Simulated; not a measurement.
Consider GdAlGe, space group I4_1md.

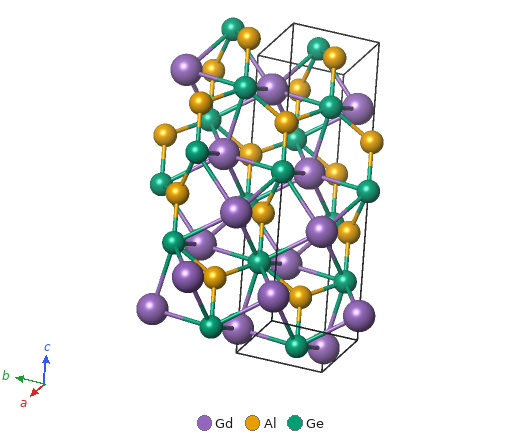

The structure (gadolinium purple, aluminium orange, germanium teal). 1×2×1 conventional cells are drawn. Some periodic images of atoms are drawn too.

```cif
data_structure
_symmetry_space_group_name_H-M 'P 1'
_symmetry_Int_Tables_number 1
_cell_length_a 7.9243
_cell_length_b 7.9243
_cell_length_c 7.9243
_cell_angle_alpha 149.300
_cell_angle_beta 149.300
_cell_angle_gamma 43.969
_cell_volume 129.33
loop_
_atom_site_label
_atom_site_type_symbol
_atom_site_fract_x
_atom_site_fract_y
_atom_site_fract_z
_atom_site_occupancy
Gd1 Gd 0.33140 0.33140 0.00000 1
Gd2 Gd 0.08140 0.58140 0.50000 1
Al3 Al 0.91531 0.91531 0.00000 1
Al4 Al 0.66531 0.16531 0.50000 1
Ge5 Ge 0.75029 0.75029 0.00000 1
Ge6 Ge 0.50029 0.00029 0.50000 1
```

Computed with an electronic-structure code: LDA with U = 6 eV on Gd f; plane-wave spin-polarised DFT, collinear, default PAW files, self-consistent single point. Settings: cutoff 420 eV, 12×12×12 k-mesh, Fermi-Dirac occupations, smearing width 0.15 eV, search for lower states off, initial order antiferro +-, supercell matrix ([1, 0, 0], [0, 1, 0], [0, 0, 1]), start orbitals atoms, PAW set soft 2, starting moments 7 -7 0 0 0 0 μB. Functional: LDA with U = 6 eV on Gd f. The cell is a computed entry of a database, at its computed volume; whether it is the phase that this substance takes at low temperature was not checked, so the results belong to this structure alone. The program's own search for lower states was off in the run that this rests on. The 4f shell is half filled, so it carries no orbital moment to first order.

Predict the site moment.

By Hund's rule a half-filled 4f shell holds seven parallel spins, so Gd carries about 7 μB. Opposed moments of equal size cancel, so the cell has no net moment. Symmetry leaves 3 kinds of site among the 6 atoms, and equivalent atoms carry values of equal size. Of the site moment by atom, the largest in size is 7.14 μB, on Gd1.

Site moment by atom:

```
atom  site moment (μB)
 Gd1              7.14
 Gd2             -7.14
 Al3              0.00
 Al4              0.00
 Ge5             -0.01
 Ge6              0.01
```

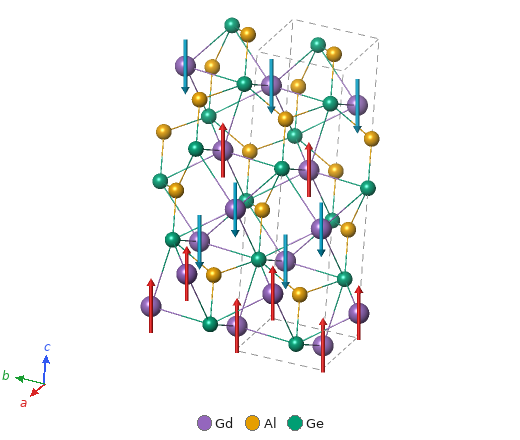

Site moment as arrows, the longest 7.14 μB. Up and down stand for the sign. Arrows give size and sign along the axis of quantisation, drawn up and down the page. The two directions have two colours. 1×2×1 conventional cells are drawn.

Cost of the run (SCF, LDA+U, spin-polarised, GdAlGe, 6 atoms, k-mesh 12×12×12, cutoff 420 eV): 3 min of wall time on 4 threads of Intel Xeon 6975P-C (Granite Rapids), shared host.

[Logs and program files are shortened in this print: banners, set-up blocks, solver, clock and traceback lines can be left out without a mark of their own.]

[Logs are printed without paths, hosts, clocks, repeated set-up lines and the standing remarks that a program may print on its own settings, such as how far it seeks lower states.]

[Hosts, paths, dates, database ids (printed as entryN), source tags and the programs' standing remarks are cut or masked in the printed files.]

[Where a cell is said to come from a database of computed structures, the database is the Materials Project.]
